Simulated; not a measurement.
**MoTe2: single-point calculation**

The run: single-point calculation of MoTe2 (P2₁/m, 6 atoms in the cell). Method and program: DFT r2SCAN, scalar-relativistic, plane waves, PAW, no spin polarisation.

The structure derives from a Materials Project entry. Figures and captions count atoms from 1; the log counts them from 0 in places.

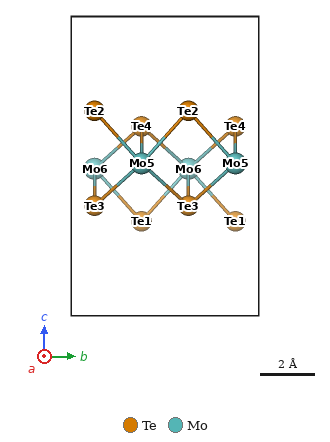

The structure as given in the input (ball-and-stick view of the 1 × 2 repeat of the cell, with the vacuum cut short, along the a axis; atoms are numbered from 1 in the order of the input). An atom can appear more than once, as a periodic image.

Input
```yaml
crystal:
  lattice:
    - [6.3446635063, 0.0, -0.0001421191]
    - [0.0, 3.484907294, 0.0]
    - [-0.0863210064, 0.0, 36.177178001]
  atoms:
    - { symbol: Te, position: [0.0786938682, 0.75, 0.4433357371] }
    - { symbol: Te, position: [0.9213061318, 0.25, 0.5566642629] }
    - { symbol: Te, position: [0.5708290801, 0.25, 0.4593432103] }
    - { symbol: Te, position: [0.4291709199, 0.75, 0.5406567897] }
    - { symbol: Mo, position: [0.8195114837, 0.75, 0.5027031378] }
    - { symbol: Mo, position: [0.1804885163, 0.25, 0.4972968622] }
basis:
  ecutwfc: 500
kpoints:
  mp_grid: { grid: [8, 14, 2] }
hamiltonian:
  xc: r2scan
scf:
  occupations: { method: gaussian, width: 0.15 }
output:
  forces: true
  stress: true
  eigenvalues: true
  write_density: true
  write_potential: true
  elf: true
  volumetric_format: npy
```

Run on 2 threads of Arm Neoverse V1, 24 GiB of memory available, shared host.

Run as:
```bash
dft run input.yaml --threads 2 --pin off --max-ram 5120MiB --backend cpu --events-out ev --progress --plain --runs-dir out
```

The program's output
```
Engine: dft, aarch64-unknown-linux-gnu
Pseudopotentials: kind: paw
Pseudopotential: Te, paw, valence charge 16, recommended cutoff 500 eV (meta_gga), Te.paw
Pseudopotential: Mo, paw, valence charge 14, recommended cutoff 500 eV (meta_gga), Mo.paw
Functional definition: r2SCAN
  parameter k0 = 0.174
  parameter k1 = 0.065
  parameter a1 = 4.9479
  exchange = r2scan_x(k0 = k0, k1 = k1, a1 = a1)
  correlation = r2scan_c
Crystal: 6 atoms, lattice volume = 799.898 Å³
Basis set: ecut = 500 eV, 20297 PW (Γ), exchange–correlation on 192×108×1080 points (64 copies of the dense FFT grid, shifted against one another)
Bands: 56, of which v1, the nominal top of the filled ones, is band 46 counted from 1 (45 counted from 0)
Symmetry: 4 space group operations
Space group: P21/m (ITA 11), of the structure as read, at distance tolerance 9.3e-5 Å
k-points: 80 of 224
Non-local potential: Te, projectors of the file, l = 0: 2, l = 1: 2, l = 2: 2, l = 3: 2
Non-local potential: Mo, projectors of the file, l = 0: 3, l = 1: 2, l = 2: 2, l = 3: 1
PAW form: soft (Blöchl's): semilocal exchange-correlation on the pseudo side does not see the compensation charge
PAW frozen core: Te, regenerated for the run's functional (the file was generated under x = pbe(κ = 0.804, μ = 0.2195149727645171), c = pbe(β = 0.06672455060314922))
PAW frozen core: Mo, regenerated for the run's functional (the file was generated under x = pbe(κ = 0.804, μ = 0.2195149727645171), c = pbe(β = 0.06672455060314922))
PAW one-centre angular grid: Te, 590 points (default); XC on 160 Gauss nodes
PAW one-centre angular grid: Mo, 590 points (default); XC on 160 Gauss nodes
Initial density: superposition of atomic densities (neutral atoms: chi_scale 0, normalization atom), corrected by the library's trained network
Initial wavefunctions: pseudopotential atomic-orbital guess
Functional: x = r2scan, c = r2scan; τ floored in thin density (d = 2e-4 eV/Å³)
SCF iter   1: F=—  HF=-37916.122402 eV  |F-HF|=—  |Δ(HF+E_count)|=         —  Δρ=5.24e-3  dr2=6.30e-1  dr2_τ=6.40e-2  ethr=1.77e-3  ⟨swp⟩=10.5  Hψ=20384  notcnv=0
preconditioner: auto → LDOS  [metal: Δε(μ)=0.047 eV  Ē_g=7.607 eV  σ=0.150 eV  W_gap=0.17  n_scr=72 (ndim 8)  ℏωp=7.9 eV  f_vac=0.785  D(μ)=0.87/eV (n_scr^D=4)  β→1.0]
SCF iter   2: F=—  HF=-37916.741830 eV  |F-HF|=—  |Δ(HF+E_count)|=   6.19e-1  Δρ=1.33e-2  dr2=5.66e0  dr2_τ=2.44e-1  ethr=6.85e-4  ⟨swp⟩=4.6  Hψ=12089  notcnv=0  defer=160  recentre
SCF iter   3: F=—  HF=-37916.132889 eV  |F-HF|=—  |Δ(HF+E_count)|=   6.09e-1  Δρ=2.18e-3  dr2=8.88e-2  dr2_τ=5.49e-4  ethr=6.85e-4  ⟨swp⟩=4.0  Hψ=10552  notcnv=0  defer=160
SCF iter   4: F=—  HF=-37916.133072 eV  |F-HF|=—  |Δ(HF+E_count)|=   1.83e-4  Δρ=2.43e-4  dr2=3.92e-4  dr2_τ=2.98e-5  ethr=9.65e-5  ⟨swp⟩=2.0  Hψ=5708  notcnv=0  defer=160
SCF iter   5: F=—  HF=-37916.133238 eV  |F-HF|=—  |Δ(HF+E_count)|=   1.66e-4  Δρ=7.30e-5  dr2=5.87e-5  dr2_τ=3.28e-6  ethr=4.26e-7  ⟨swp⟩=3.0  Hψ=8981  notcnv=0  defer=160
SCF iter   6: F=—  HF=-37916.133120 eV  |F-HF|=—  |Δ(HF+E_count)|=   1.17e-4  Δρ=2.89e-5  dr2=6.84e-6  dr2_τ=2.81e-7  ethr=6.38e-8  ⟨swp⟩=2.0  Hψ=7845  notcnv=0  defer=160
SCF iter   7: F=—  HF=-37916.133124 eV  |F-HF|=—  |Δ(HF+E_count)|=   3.90e-6  Δρ=1.07e-5  dr2=1.12e-6  dr2_τ=6.53e-8  ethr=7.43e-9  ⟨swp⟩=3.8  Hψ=10148  notcnv=0  defer=160
SCF iter   8: F=-37916.133125 eV  HF=-37916.133125 eV  |F-HF|=1.29e-7  |Δ(HF+E_count)|=   6.11e-7  Δρ=3.33e-6  dr2=6.12e-8  dr2_τ=5.29e-9  ethr=1.09e-10  ⟨swp⟩=23.5  Hψ=39950  notcnv=0
SCF 1 converged in 8 iterations: F = -37916.133125 eV  dr2 = 6.12e-8
  greatest PAW one-centre occupation: 0.997 electrons in one spin orbital (limit 2), on the Te atom at site 1 (counted from 0), in its partial waves of l = 2
WARN: The output density's exchange-correlation potential varies sharply where the density is thin. Do not read a vacuum level from v_tot or v_xc, or from such a field of the output density. On a cell that repeats whose density bears no net charge and no dipole along the vacuum's axis use v_es (v_loc + v_h of the components); under efield.dipole_correction with no amplitude use v_es + v_field, which holds any external_charges[].barrier, or the levels of the report's work_function block, which leave it out; under a non-zero efield.amplitude the vacuum is tilted and has no level; on a cell that repeats and bears such a dipole with no correction it is tilted too, and efield.dipole_correction with no amplitude gives each side of its ramp a level where efield: is served; in a cell that repeats whose density bears a net charge (total_charge, or a fill off its count) it is curved and has none; of a slab under crystal.periodic whose density bears no net charge use v_es, which has a level on each side, short of where the two are joined; of another it falls or rises all the way out and has none; of a slab beside external_charges read slab_vacuum_level instead, which it has where they leave it neutral. The grid or the basis barely resolves most such structure, and the values can differ between equally converged runs; as a rule a tighter scf.convergence.dr2_threshold does not remove it. Where the density itself ripples (under the LDA too) a higher basis.ecutwfc lessens it. The files hold the spikes' plane waves up to the density's cutoff. Files: v_tot_of_output_density and the like, and their columns of v_z.tsv (output.write_potential); v_xc_of_output_density and the like, and their columns of v_comp_z.tsv (output.write_potential_components). Measured: with its Gaussian average of σ = 0.25 Å subtracted twice, the exchange-correlation potential is over 0.1 eV at 37174 of the grid points where the equally averaged density (valence and model cores) is under 1e-3 e/Å³, and 0.378 eV at the most among them, at an averaged density of 4.0e-10 e/Å³. The input density's (outcome.potential() and, of a run that writes arrays, v_tot and v_xc) is over 0.1 eV, so measured, at 1552 points of its own thin density, 0.330 eV at the most. See output.write_potential in the manual, Limitations
SCF converged after 8 iterations
Free energy (F): -37916.133125 eV
Harris-Foulkes:  -37916.133125 eV  (|F-HF|=1.29e-7)
Internal energy: -37916.123269 eV  (E = F + TS)
E sigma→0 (E₀):  -37916.128197 eV
Entropy (-TS):   -0.009855 eV (-1.643 meV/atom)
Fermi energy:    -1.474329 eV
--- Per-component energies (eV) ---
  E_band       = -2506.698970
  E_kinetic    = 1602.888685
  E_local      = -157328.441612  (includes V_loc(G=0)·N_el)
  E_nonlocal   = -954.673118
  E_hartree    = 78464.076546
  E_xc         = -817.479545
  E_vxc        = -958.864659  (∫ρ·V_xc dr)
  E_paw        = -25181.916553  (= ΣΔE_a)
  E_vpaw       = -1857.200375  (= ΣTr[D̂ρ^β])
  E_aug_tail   = -0.000142  (compensation charges beyond the density's cutoff)
  E_vtau       = 61.430939  (kinetic-family band-sum trace: ∫τ·v_τ [+ j·A + Jᵃ·Aᵃ] dr)
  E_ewald      = 66298.725454
  E_core_change = 0.697015  (= ΣΔE_core)
  E_smearing   = -0.009855  (= −TS)
  E_closure    = -0.000000  (closes the sum)
  Σ components = -37916.133125   (vs F -37916.133125, Δ=0.00e0)
--- Forces (eV/Å), atoms counted from 1 ---
  atom   1  Te    -0.00126077    -0.00000000    -0.00079232
  atom   2  Te     0.00126077     0.00000000     0.00079232
  atom   3  Te     0.01117138    -0.00000000     0.00306074
  atom   4  Te    -0.01117138     0.00000000    -0.00306074
  atom   5  Mo    -0.01983451    -0.00000000    -0.03431405
  atom   6  Mo     0.01983451     0.00000000     0.03431405
  max |Σ_I F_I| component: 3.47e-18 eV/Å
--- Stress (GPa, compression-positive) ---
        0.011371      -0.000000      -0.006297
       -0.000000      -0.001830       0.000000
       -0.006297       0.000000      -0.002563
  P = ⅓ Tr σ = 0.0023 GPa (0.023 kbar)
--- Band table (eV; the first three rows and the last of 80) ---
  k-point 0: bands = ["-64.5343", "-64.4675", "-39.3475", "-39.3357", "-39.3270", "-39.3260", "-39.2956", "-39.2864", "-39.2746", "-39.2552", "-39.2458", "-39.2419", "-39.1458", "-39.1421", "-39.1318", "-39.1289", "-39.0740", "-39.0614", "-39.0297", "-39.0194", "-39.0040", "-39.0003", "-38.0424", "-37.9512", "-37.9226", "-37.7760", "-37.7434", "-37.5878", "-14.8439", "-13.8240", "-12.9579", "-12.7208", "-7.3320", "-6.6828", "-6.3372", "-5.6013", "-4.3752", "-4.1441", "-4.0635", "-3.4780", "-3.2057", "-2.8770", "-2.5433", "-2.2037", "-1.8721", "-1.4037", "-0.7278", "-0.4310", "0.2916", "0.8029", "0.8065", "1.9446", "2.0147", "2.0223", "2.9266", "3.1585"]
  k-point 1: bands = ["-64.5343", "-64.4675", "-39.3475", "-39.3357", "-39.3270", "-39.3260", "-39.2956", "-39.2864", "-39.2746", "-39.2552", "-39.2458", "-39.2419", "-39.1458", "-39.1421", "-39.1318", "-39.1289", "-39.0740", "-39.0614", "-39.0297", "-39.0194", "-39.0040", "-39.0003", "-38.0424", "-37.9512", "-37.9226", "-37.7760", "-37.7434", "-37.5878", "-14.8439", "-13.8240", "-12.9579", "-12.7208", "-7.3320", "-6.6828", "-6.3372", "-5.6013", "-4.3752", "-4.1441", "-4.0635", "-3.4780", "-3.2057", "-2.8770", "-2.5433", "-2.2037", "-1.8721", "-1.4037", "-0.7278", "-0.4310", "0.2916", "0.8029", "0.8065", "1.9446", "2.0147", "2.0223", "2.9275", "3.1450"]
  k-point 2: bands = ["-64.5332", "-64.4681", "-39.3465", "-39.3346", "-39.3277", "-39.3261", "-39.2961", "-39.2870", "-39.2741", "-39.2553", "-39.2460", "-39.2421", "-39.1446", "-39.1409", "-39.1325", "-39.1296", "-39.0743", "-39.0621", "-39.0297", "-39.0195", "-39.0038", "-39.0001", "-38.0410", "-37.9583", "-37.9190", "-37.7832", "-37.7389", "-37.5880", "-14.7839", "-13.7861", "-12.9304", "-12.6820", "-7.2720", "-6.6168", "-6.3150", "-5.5778", "-4.4501", "-4.2185", "-4.1287", "-3.5539", "-3.2156", "-2.8588", "-2.5754", "-2.3428", "-1.8909", "-1.4687", "-1.1479", "-0.1626", "0.3963", "0.6052", "0.7937", "1.5364", "1.7516", "2.0118", "3.0163", "3.2275"]
  k-point 79: bands = ["-64.4950", "-64.4950", "-39.3438", "-39.3438", "-39.3120", "-39.3120", "-39.3021", "-39.3021", "-39.2630", "-39.2630", "-39.2468", "-39.2468", "-39.1423", "-39.1423", "-39.1194", "-39.1194", "-39.0762", "-39.0762", "-39.0243", "-39.0243", "-38.9987", "-38.9987", "-38.0819", "-38.0819", "-37.8341", "-37.8341", "-37.6492", "-37.6492", "-12.7905", "-12.7905", "-12.3341", "-12.3341", "-7.4618", "-7.4618", "-6.3712", "-6.3712", "-5.0441", "-5.0441", "-4.0325", "-4.0325", "-3.9315", "-3.9315", "-3.3433", "-3.3433", "-2.4578", "-2.4578", "-0.2783", "-0.2783", "0.4954", "0.4954", "0.9682", "0.9682", "2.0907", "2.0907", "3.4583", "3.4583"]
```

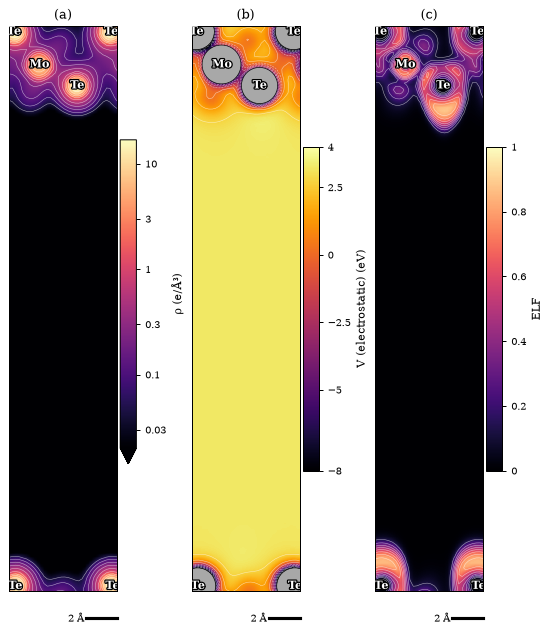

(a) valence charge density (pseudo); (b) electrostatic potential energy of an electron; (c) ELF on the (010) plane of the conventional cell. Grey discs, where drawn, cover atomic cores. Atoms in the plane: Te and Mo. Te–Mo (2.71 Å): ρ is about 0.44 e/Å³ halfway; the ELF is about 0.45 at the midpoint. Te–Mo (2.83 Å): ρ is about 0.4 e/Å³ halfway; the ELF peaks at about 0.75 between the atoms, as expected for localised, shared-pair bonding. The density dies away to nearly zero in the voids. The strong features right at Mo lie inside the PAW spheres (semicore, d or f shells) and say nothing about bonding. Outside the cores the potential energy rises away from the atoms and is highest about 2.5 Å from the nearest atoms; outside the discs it spans about 11 eV, and its zero is arbitrary. Core electrons are frozen (PAW), so the fields are smoothed inside the atomic spheres.

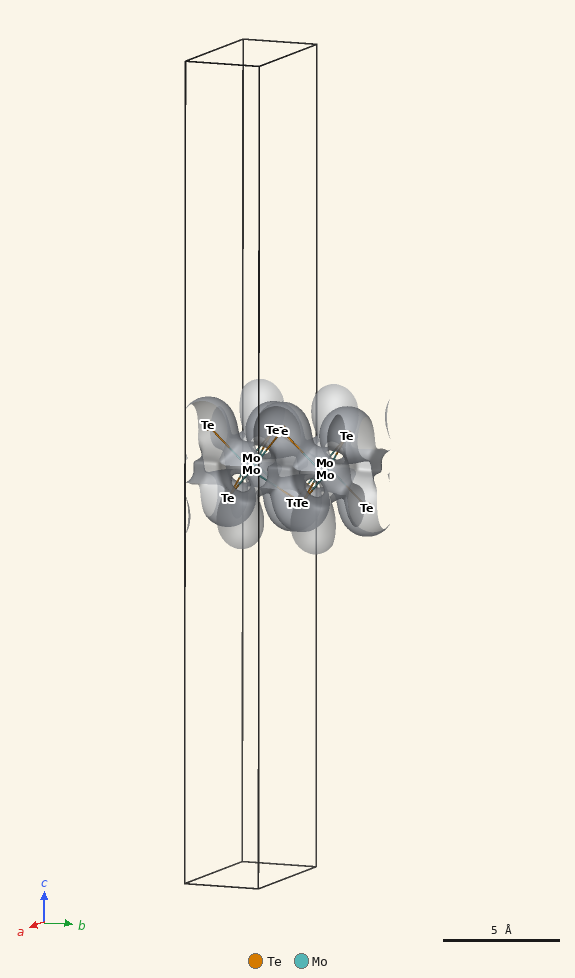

Isosurface of the valence electron density at 0.3 e/Å³ (grey), seen slightly off an axis. Sticks mark near contacts. The outline is the cell set on symmetry axes. At this value the density is joined into sheets; it holds about 85 % of the electrons treated as valence (semicore included). On the grid the lowest density along these lines, outside the cores, is 0.46 e/Å³ (Te–Mo, 2.69 Å) and 0.38 e/Å³ (Te–Mo, 2.82 Å).

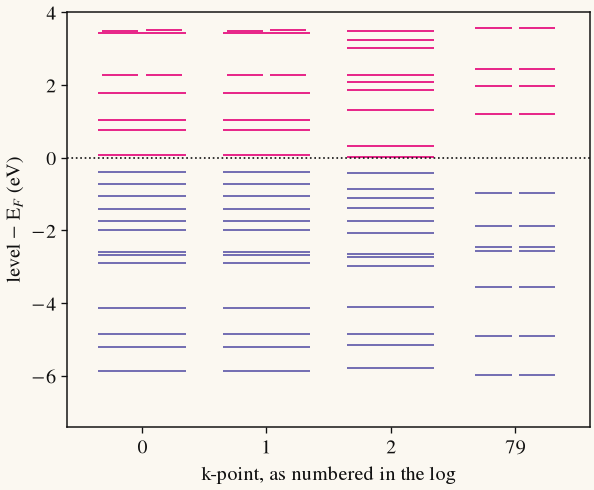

Kohn–Sham levels near the Fermi level (dotted) at the few k-points that the log prints; levels within 0.02 eV of each other stand side by side. The system is metallic on the full mesh.

Key numbers

```tsv
quantity	value
outcome	converged
space group (tolerance 0.01 Å)	P2₁/m (11)
electrons treated	92
free energy	−37916.1331 eV
Fermi energy	−1.474 eV
gap on the k-point mesh	none (metallic)
pressure	0.00 GPa
largest force (length of the vector)	0.040 eV/Å
wall time	5.1 min (CPU time 10 min)
peak memory	4.1 GiB
```

Notes

The program warns: the exchange-correlation potential is rough where the density is thin.
